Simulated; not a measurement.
# CH5FS2Si: a short trajectory

Aim: follow CH5FS2Si for 30 steps with a Nosé-Hoover thermostat (300 K) and see how far bonds stretch and how energy moves between motion and potential.

The runs use an electronic-structure code, Gaussian basis; r2SCAN/def2-SVP with D3(BJ) dispersion.

### 1 The geometry

The structure was relaxed beforehand with PBE0-D4 in a triple-zeta def2 set.

SMILES `CS[SiH](F)S`, 10 atoms, charge 0, spin multiplicity 1.

Atoms are counted from 1 here; the program's logs count them from 0.

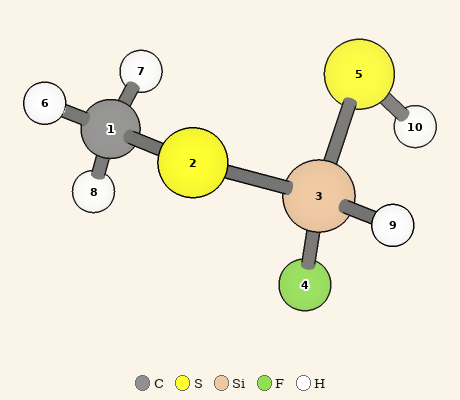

The structure; carbon grey, sulfur yellow, silicon light orange, fluorine green, hydrogen white; atoms are numbered from 1 in the order of the file.

### 2 Dynamics

in.yaml reads:

```yaml
crystal:
  periodic: [false, false, false]
  atoms:
    - {symbol: C, position_ang: [-1.286961, -0.048124, 1.245614]}
    - {symbol: S, position_ang: [0.096725, 1.126704, 1.122541]}
    - {symbol: Si, position_ang: [1.196328, 0.300737, -0.464701]}
    - {symbol: F, position_ang: [1.746096, -1.167567, -0.148398]}
    - {symbol: S, position_ang: [-0.059898, 0.137915, -2.170943]}
    - {symbol: H, position_ang: [-1.970766, 0.364139, 1.986355]}
    - {symbol: H, position_ang: [-1.803426, -0.145442, 0.292412]}
    - {symbol: H, position_ang: [-0.934977, -1.021309, 1.583056]}
    - {symbol: H, position_ang: [2.371934, 1.171370, -0.668340]}
    - {symbol: H, position_ang: [0.728143, -0.769723, -2.774496]}
basis:
  gaussian: {orbitals: def2-SVP}
hamiltonian: {xc: {name: r2SCAN}, dispersion: d3bj}
md: {timestep: 1 fs, n_steps: 30, ensemble: nvt_nose_hoover, temperature: 300, initial_velocities: maxwell_boltzmann, seed: 715}
```

Command:

```console
$ dft run in.yaml --threads 4 --pin off --events-out ev --progress --plain --max-ram 10444MiB
```

Log:

```text
Warning: the engine holds no damping parameters fitted to this dispersion correction and functional, so the run takes those fitted to r2scan beside the three-body term, which d3bj leaves out (hamiltonian.dispersion, under Limitations)
Functional definition: r2SCAN
  name "r2SCAN"
  cite "Furness, Kaplan, Ning, Perdew & Sun, J. Phys. Chem. Lett. 11, 8208 (2020) doi:10.1021/acs.jpclett.0c02405"
  cite "Furness, Kaplan, Ning, Perdew & Sun, J. Phys. Chem. Lett. 11, 9248 (2020) doi:10.1021/acs.jpclett.0c03077"
  parent r2scan
  parameter k0 = 0.174
  parameter k1 = 0.065
  parameter a1 = 4.9479
  exchange = r2scan_x(k0 = k0, k1 = k1, a1 = a1)
  correlation = r2scan_c
1202 factors; their error is unknown
mean field evaluation 1: about -33365.9942 eV, gradient 4.8e1 eV
mean field evaluation 2: about -33359.6338 eV, gradient 7.2e1 eV
mean field evaluation 4: about -33370.8817 eV, gradient 3.3e0 eV
mean field evaluation 8: about -33370.9000 eV, gradient 4.6e-2 eV
mean field evaluation 16: about -33370.8164 eV, gradient 4.2e-5 eV
mean field -33370.81641715 eV, -1226.3548837786 hartree, gradient 4.2e-5 eV, S^2 0.000000; 0 other end points of the search recorded, 0 dependent functions left out
the calculation of the forces begins
reference -33370.81642645 eV, -1226.3548841201 hartree; 33, 33 occupied and 74, 74 virtual orbitals, 1202 factors
md step     0: t =     0.00 fs  T =   300.0 K  F+E_penalty+E_count = -33370.89621390 eV  E_kin = 0.310224 eV  conserved = -33370.58598990 eV  (28 SCF iters)
these checks for a lower state are left out or cut short: starts, cluster_reference, orbital_swaps, neighbouring_geometries, increment
1202 factors; their error is unknown
mean field -33370.80873472 eV, -1226.3546014545 hartree, gradient 1.1e-5 eV, S^2 0.000000; 0 other end points of the search recorded, 0 dependent functions left out
the calculation of the forces begins
reference -33370.80874406 eV, -1226.3546017974 hartree; 33, 33 occupied and 74, 74 virtual orbitals, 1202 factors
md step     1: t =     1.00 fs  T =   292.9 K  F+E_penalty+E_count = -33370.88844316 eV  E_kin = 0.302883 eV  conserved = -33370.58556021 eV  (30 SCF iters)
these checks for a lower state are left out or cut short: starts, cluster_reference, orbital_swaps, neighbouring_geometries, increment
1202 factors; their error is unknown
mean field -33370.75877483 eV, -1226.3527654623 hartree, gradient 1.2e-5 eV, S^2 0.000000; 0 other end points of the search recorded, 0 dependent functions left out
the calculation of the forces begins
reference -33370.75878421 eV, -1226.3527658069 hartree; 33, 33 occupied and 74, 74 virtual orbitals, 1202 factors
md step     2: t =     2.00 fs  T =   246.9 K  F+E_penalty+E_count = -33370.83839432 eV  E_kin = 0.255351 eV  conserved = -33370.58304609 eV  (31 SCF iters)
[... from here on, the SCF cycles and remarks between the steps are left out ...]
md step     3: t =     3.00 fs  T =   195.6 K  F+E_penalty+E_count = -33370.78330634 eV  E_kin = 0.202271 eV  conserved = -33370.58104797 eV  (31 SCF iters)
md step     4: t =     4.00 fs  T =   167.1 K  F+E_penalty+E_count = -33370.75376805 eV  E_kin = 0.172780 eV  conserved = -33370.58102113 eV  (31 SCF iters)
md step     5: t =     5.00 fs  T =   162.5 K  F+E_penalty+E_count = -33370.75055347 eV  E_kin = 0.168007 eV  conserved = -33370.58261298 eV  (32 SCF iters)
md step     6: t =     6.00 fs  T =   160.1 K  F+E_penalty+E_count = -33370.74966297 eV  E_kin = 0.165550 eV  conserved = -33370.58422808 eV  (32 SCF iters)
md step     7: t =     7.00 fs  T =   139.6 K  F+E_penalty+E_count = -33370.72800131 eV  E_kin = 0.144350 eV  conserved = -33370.58382580 eV  (31 SCF iters)
md step     8: t =     8.00 fs  T =   108.8 K  F+E_penalty+E_count = -33370.69353741 eV  E_kin = 0.112496 eV  conserved = -33370.58127932 eV  (32 SCF iters)
md step     9: t =     9.00 fs  T =   100.6 K  F+E_penalty+E_count = -33370.68377739 eV  E_kin = 0.104016 eV  conserved = -33370.58006560 eV  (32 SCF iters)
md step    10: t =    10.00 fs  T =   129.2 K  F+E_penalty+E_count = -33370.71557670 eV  E_kin = 0.133608 eV  conserved = -33370.58236308 eV  (32 SCF iters)
md step    11: t =    11.00 fs  T =   165.9 K  F+E_penalty+E_count = -33370.75602745 eV  E_kin = 0.171555 eV  conserved = -33370.58499848 eV  (32 SCF iters)
md step    12: t =    12.00 fs  T =   175.8 K  F+E_penalty+E_count = -33370.76598890 eV  E_kin = 0.181761 eV  conserved = -33370.58492328 eV  (30 SCF iters)
md step    13: t =    13.00 fs  T =   157.8 K  F+E_penalty+E_count = -33370.74516693 eV  E_kin = 0.163176 eV  conserved = -33370.58286655 eV  (30 SCF iters)
md step    14: t =    14.00 fs  T =   139.2 K  F+E_penalty+E_count = -33370.72401786 eV  E_kin = 0.143969 eV  conserved = -33370.58109897 eV  (31 SCF iters)
md step    15: t =    15.00 fs  T =   144.3 K  F+E_penalty+E_count = -33370.72925560 eV  E_kin = 0.149236 eV  conserved = -33370.58125269 eV  (31 SCF iters)
md step    16: t =    16.00 fs  T =   170.6 K  F+E_penalty+E_count = -33370.75821266 eV  E_kin = 0.176395 eV  conserved = -33370.58327011 eV  (31 SCF iters)
md step    17: t =    17.00 fs  T =   190.5 K  F+E_penalty+E_count = -33370.78043891 eV  E_kin = 0.197041 eV  conserved = -33370.58512006 eV  (31 SCF iters)
md step    18: t =    18.00 fs  T =   181.0 K  F+E_penalty+E_count = -33370.76943224 eV  E_kin = 0.187191 eV  conserved = -33370.58425399 eV  (29 SCF iters)
md step    19: t =    19.00 fs  T =   155.3 K  F+E_penalty+E_count = -33370.73938388 eV  E_kin = 0.160600 eV  conserved = -33370.58107434 eV  (31 SCF iters)
md step    20: t =    20.00 fs  T =   153.7 K  F+E_penalty+E_count = -33370.73628683 eV  E_kin = 0.158940 eV  conserved = -33370.57990893 eV  (31 SCF iters)
md step    21: t =    21.00 fs  T =   190.5 K  F+E_penalty+E_count = -33370.77665289 eV  E_kin = 0.197030 eV  conserved = -33370.58250463 eV  (31 SCF iters)
md step    22: t =    22.00 fs  T =   233.4 K  F+E_penalty+E_count = -33370.82323697 eV  E_kin = 0.241369 eV  conserved = -33370.58516083 eV  (31 SCF iters)
md step    23: t =    23.00 fs  T =   245.8 K  F+E_penalty+E_count = -33370.83557493 eV  E_kin = 0.254181 eV  conserved = -33370.58516322 eV  (31 SCF iters)
md step    24: t =    24.00 fs  T =   224.9 K  F+E_penalty+E_count = -33370.81168027 eV  E_kin = 0.232605 eV  conserved = -33370.58332296 eV  (31 SCF iters)
md step    25: t =    25.00 fs  T =   195.4 K  F+E_penalty+E_count = -33370.77893319 eV  E_kin = 0.202068 eV  conserved = -33370.58155160 eV  (31 SCF iters)
md step    26: t =    26.00 fs  T =   182.1 K  F+E_penalty+E_count = -33370.76448026 eV  E_kin = 0.188268 eV  conserved = -33370.58130713 eV  (30 SCF iters)
md step    27: t =    27.00 fs  T =   188.0 K  F+E_penalty+E_count = -33370.77183851 eV  E_kin = 0.194451 eV  conserved = -33370.58289840 eV  (31 SCF iters)
md step    28: t =    28.00 fs  T =   192.0 K  F+E_penalty+E_count = -33370.77723648 eV  E_kin = 0.198502 eV  conserved = -33370.58468912 eV  (31 SCF iters)
md step    29: t =    29.00 fs  T =   171.8 K  F+E_penalty+E_count = -33370.75541275 eV  E_kin = 0.177684 eV  conserved = -33370.58412307 eV  (28 SCF iters)
these checks for a lower state are left out or cut short: starts, cluster_reference, orbital_swaps, neighbouring_geometries, increment
1202 factors; their error is unknown
mean field -33370.63552933 eV, -1226.3482362737 hartree, gradient 1.3e-5 eV, S^2 0.000000; 0 other end points of the search recorded, 0 dependent functions left out
the calculation of the forces begins
reference -33370.63553857 eV, -1226.3482366132 hartree; 33, 33 occupied and 74, 74 virtual orbitals, 1202 factors
1202 factors; their error is unknown
mean field evaluation 256: about -33370.7191 eV, gradient 4.8e-2 eV
mean field -33370.63552933 eV, -1226.3482362737 hartree, gradient 1.3e-5 eV, S^2 0.000000; 1 other end points of the search recorded, 0 dependent functions left out
the calculation of the forces begins
reference -33370.63553857 eV, -1226.3482366132 hartree; 33, 33 occupied and 74, 74 virtual orbitals, 1202 factors
md step    30: t =    30.00 fs  T =   136.3 K  F+E_penalty+E_count = -33370.71563434 eV  E_kin = 0.140917 eV  conserved = -33370.58149736 eV  (29 SCF iters)
Total energy: -33370.71564358 eV, -1226.3511804180 hartree
Atom 0 at    -1.231736    -0.112445     1.259129 Å, force    -0.080664     0.415487     0.084688 eV/Å
Atom 1 at     0.092040     1.153042     1.126703 Å, force    -0.178689     0.103961     0.432628 eV/Å
Atom 2 at     1.231366     0.324967    -0.459536 Å, force    -0.997733     1.379602    -0.467463 eV/Å
Atom 3 at     1.656030    -1.172721    -0.143856 Å, force     0.579472    -1.325668     0.294362 eV/Å
Atom 4 at    -0.054838     0.135723    -2.196099 Å, force     0.479284    -0.076408     0.289553 eV/Å
Atom 5 at    -2.023014     0.084565     1.977792 Å, force     0.137528     0.847852     0.683843 eV/Å
Atom 6 at    -1.770020    -0.180328     0.340392 Å, force    -0.286275    -0.221710    -1.267699 eV/Å
Atom 7 at    -0.839748    -1.066445     1.536343 Å, force     0.635690    -1.004726     0.094306 eV/Å
Atom 8 at     2.442090     1.172891    -0.656032 Å, force    -0.138281    -0.118841     0.064304 eV/Å
Atom 9 at     0.632939    -0.991144    -2.502327 Å, force    -0.150332     0.000451    -0.208520 eV/Å
Dipole moment:    -0.066471    -0.200849    -0.004403 e Å
```

Wall time 80 s (4 threads of Arm Neoverse V2, shared host).

### 3 The trajectory

Every 2 steps, with energies from the start:

```csv
time (fs),T (K),potential (meV),conserved (meV),Si3–S5 (Å)
0.0,300,0.0,0.00,2.125
2.0,247,57.8,2.94,2.109
4.0,167,142.4,4.97,2.095
6.0,160,146.6,1.76,2.083
8.0,109,202.7,4.71,2.073
10.0,129,180.6,3.63,2.067
12.0,176,130.2,1.07,2.065
14.0,139,172.2,4.89,2.066
16.0,171,138.0,2.72,2.071
18.0,181,126.8,1.74,2.079
20.0,154,159.9,6.08,2.092
22.0,233,73.0,0.83,2.106
24.0,225,84.5,2.67,2.123
26.0,182,131.7,4.68,2.139
28.0,192,119.0,1.30,2.155
30.0,136,180.6,4.49,2.169
```

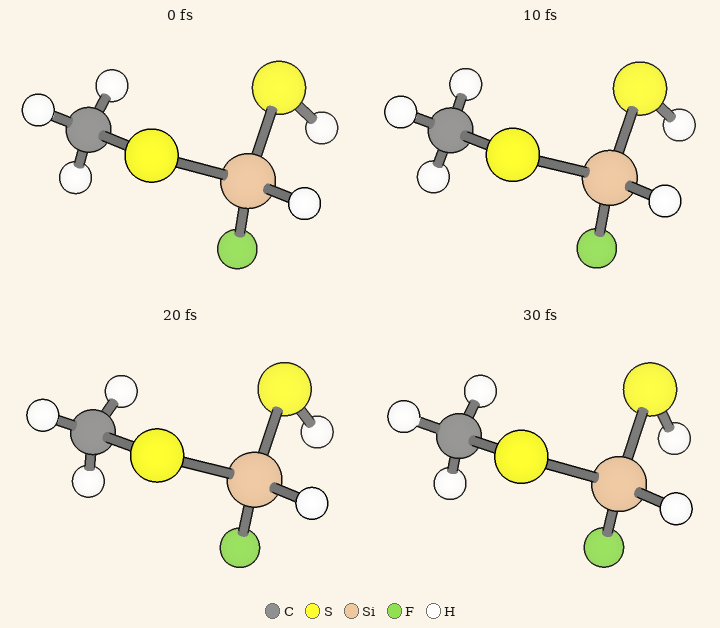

Four frames; sticks are those of the first frame.

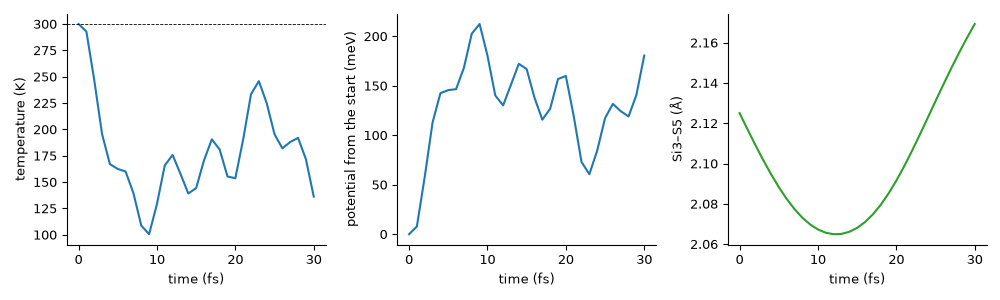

Temperature (the set value dashed), potential energy and the bond that swings most.

Positions (Å) and forces (eV/Å) at 30.0 fs:

```xyz
10

C    -1.232   -0.112    1.259   -0.081    0.415    0.085
S     0.092    1.153    1.127   -0.179    0.104    0.433
Si    1.231    0.325   -0.460   -0.998    1.380   -0.467
F     1.656   -1.173   -0.144    0.579   -1.326    0.294
S    -0.055    0.136   -2.196    0.479   -0.076    0.290
H    -2.023    0.085    1.978    0.138    0.848    0.684
H    -1.770   -0.180    0.340   -0.286   -0.222   -1.268
H    -0.840   -1.066    1.536    0.636   -1.005    0.094
H     2.442    1.173   -0.656   -0.138   -0.119    0.064
H     0.633   -0.991   -2.502   -0.150    0.000   -0.209
```

### 4 Outcome

```
                              quantity                          value
                                length             30 steps of 1.0 fs
     temperature, first and last frame                     300, 136 K
              temperature, second half  mean 185 K, from 136 to 246 K
                swing of the potential                        212 meV
largest change of the conserved energy                       6.08 meV
                       range of Si3–S5               2.065 to 2.169 Å
```

The temperature starts at 300 K and ranges from 101 to 300 K; in so small a system it swings widely. The conserved energy moves by 6.08 meV, 2.9 % of the potential's swing, so the step is short enough for this stretch. Si3–S5 swings most, by 0.10 Å; no bond breaks. A run of 30 fs gives no averages.
